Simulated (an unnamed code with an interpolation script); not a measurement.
# Density of states of Na₃P: LDA and G₀W₀

Na₃P in the hexagonal space group P6₃/mmc; a = 4.980 Å and c = 8.797 Å. LDA levels and G₀W₀ quasiparticle levels, both computed with an electronic-structure code and interpolated to a dense mesh through Wannier functions; each level is drawn as a Gaussian (σ = 0.21 eV), and only the bands next to the gap are shown, the empty ones as far up as the interpolation can be trusted.

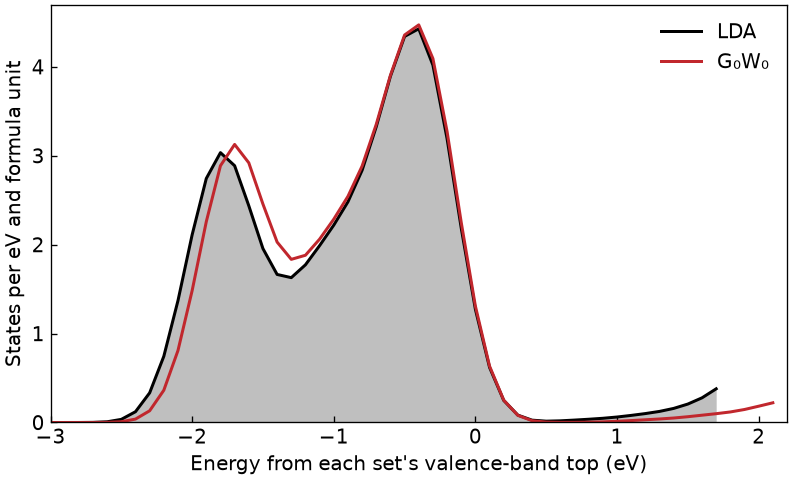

The quasiparticle correction widens the gap from 0.33 to 0.89 eV. The filled bands in the plot are 2.21 eV wide in LDA and 2.12 eV in G₀W₀. Basis and mesh are finite, so the G₀W₀ gap isn't fully converged. It also depends on the LDA levels that it starts from.

Measured cost of this study's runs, whether or not they are used above (LDA, Na3P, 8 atoms, k-mesh 6×6×2, cutoff 420 eV), all on 1 × NVIDIA H100 80GB HBM3 (shared by up to 6 runs) with 2 threads of AMD EPYC 7R13 (Zen 3), shared host:

| run | empty bands | screening cutoff | frequencies | wall time |
| --- | --- | --- | --- | --- |
| SCF and Wannier overlaps | – | – | – | 37 s |
| G0W0 | 788 | 150 eV | contour deformation | 3.2 min |
